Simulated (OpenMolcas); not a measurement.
# Multiconfigurational calculation for Ti³⁺

System: Ti³⁺, among 8 point charges of −1 e at 1.62 Å, cube (Oh), whose field is part of the energies.
Method: state-averaged SS-CASPT2, IPEA shift 0.25, imaginary shift 0.1 hartree, closed shells 3s 3p correlated, active space 1 electron in the shell 3d, basis ANO-RCC-VDZP, DKH2 scalar Hamiltonian, spin-orbit coupling by RASSI with atomic mean-field integrals (OpenMolcas).

**Results in brief**

| quantity | value |
| --- | --- |
| outcome | converged |
| energy of the lowest spin-free term | −859.16649 hartree |
| energy of the lowest spin-orbit level | −859.16650 hartree |
| CASPT2 correlation energy | −0.2114 hartree |
| largest spread among components of a term | 13.3 cm⁻¹ |
| lowest reference weight | 0.960 |
| hardware | 1 CPU thread, shared host |
| wall time | 0.52 s |

**Notes**

Caveats: orbital doublet at a regular site, Jahn-Teller distortion not allowed for; point charges lack covalency, field too small at true ligand charges.

**Input file**
```
&GATEWAY
Coord
1

Ti 0.0 0.0 0.0
Basis=ANO-RCC-VDZP
Group=XYZ
NoMove
AngMom=0.0 0.0 0.0
AMFI
XField
4 Angstrom 0
0.935307 0.935307 0.935307 -1.000000
0.935307 0.935307 -0.935307 -1.000000
0.935307 -0.935307 0.935307 -1.000000
0.935307 -0.935307 -0.935307 -1.000000
&SEWARD
&RASSCF
FileOrb=start.orb
Symmetry=1
Spin=2
nActEl=1 0 0
Inactive=3 6
Ras2=5 0
CIRoot=5 5 1
SDav=5
CIMx=300
Iter=120 100
PrWF=0.3
OrbListing=Nothing
MaxOrb=0
>>> COPY $Project.JobIph JOB001
&RASSI
NrOfJobIphs=1 5
1 2 3 4 5
IphNames
JOB001
EJob
SpinOrbit
DIPRint=1.0
SOCoupling=1000.0
Subsets=2
Property=9
'ANGMOM' 1 'ANGMOM' 2 'ANGMOM' 3 'MLTPL  1' 1 'MLTPL  1' 2 'MLTPL  1' 3
'AMFI' 1 'AMFI' 2 'AMFI' 3
SOProperty=3
'ANGMOM' 1 'ANGMOM' 2 'ANGMOM' 3
>>> COPY JOB001 $Project.JobIph
&CASPT2
Multistate=5 1 2 3 4 5
NoMult
Frozen=2 3
IPEA=0.25
Imaginary=0.1
MaxIter=60
WThr=0.0 0.3 0.05
PrWF=0.5
NoMix
```

The file start.orb holds starting orbitals from an earlier step. A driver script formed the levels outside the program, from RASSI's spin-orbit matrix and the CASPT2 energies (for multi-state variants, the effective Hamiltonian), averaged over the components of each term or state. The log and the time are those of the CASPT2 step.

**Log (extracts)**
```
--- CASPT2 ---
Orbital specifications:
      -----------------------

      Symmetry species                           1   2
                                                ag  au
      Frozen orbitals                            2   3
      Inactive orbitals                          1   3
      Active orbitals                            5   0
      Secondary orbitals                         7  13
      Deleted orbitals                           0   0
      Number of basis functions                 15  19
Type of calculation                        SS-CASPT2
      Fock operator                              state-specific
      IPEA shift                                 0.25
      Real shift                                 0.00
      Imaginary shift                            0.10
      The input orbitals will be transformed to quasi-canonical
Reference energy:        -858.9550544378
      E2 (Non-variational):      -0.2113769001
      Shift correction:          -0.0000889008
      E2 (Variational):          -0.2114658009
      Total energy:            -859.1665202387
      Residual norm:              0.0000000428
      Reference weight:           0.96000
      Contributions to the CASPT2 correlation energy
      Active & Virtual Only:          0.0000000005
      One Inactive Excited:          -0.0404602621
      Two Inactive Excited:          -0.1709166385
Reference energy:        -858.9550544378
      E2 (Non-variational):      -0.2113163987
      Shift correction:          -0.0000887506
      E2 (Variational):          -0.2114051493
      Total energy:            -859.1664595871
      Residual norm:              0.0000000377
      Reference weight:           0.96003
      Contributions to the CASPT2 correlation energy
      Active & Virtual Only:          0.0000000005
      One Inactive Excited:          -0.0403975586
      Two Inactive Excited:          -0.1709188406
::    CASPT2 Root  1     Total energy:   -859.16652024
::    CASPT2 Root  2     Total energy:   -859.16645959
::    CASPT2 Root  3     Total energy:   -859.12042706
::    CASPT2 Root  4     Total energy:   -859.12042706
::    CASPT2 Root  5     Total energy:   -859.12042870
```

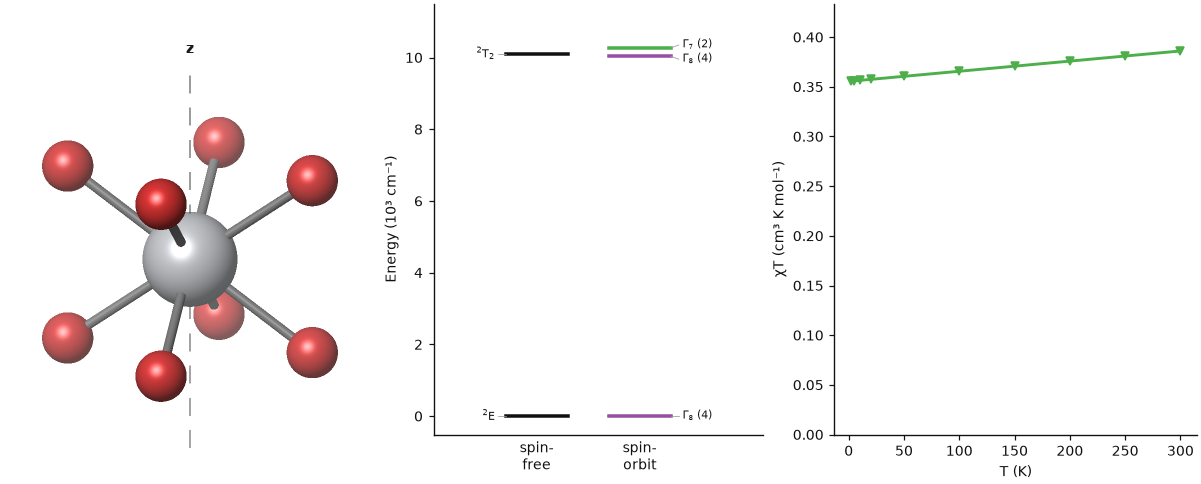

Figure 1. Ti³⁺ (3d) among 8 point charges of −1 e at 1.62 Å, arranged as: cube (Oh), with its levels and susceptibility. Labels give the representation in O, Td, D4 or D3 as the site allows (double group for half-integer spin) where it could be assigned and, in brackets, the degeneracy; spin-free states, where drawn, share the zero of the spin-orbit levels. Powder susceptibility by Van Vleck's formula. The ground level is Γ₈, 4-fold degenerate, 100 % from states of spin multiplicity 2. The next level lies at 10,000 cm⁻¹ (Γ₈). The lowest spin-free state is ²E, from the free-ion D term; of the same spin there follows at 10,100 cm⁻¹ (²T₂) above it. A ligand-field fit to the spin-free states gives |10Dq| = 10,100 cm⁻¹. χT is 0.356 cm³ K mol⁻¹ at 2 K and 0.386 at 300 K, an effective moment of 1.76 μB.
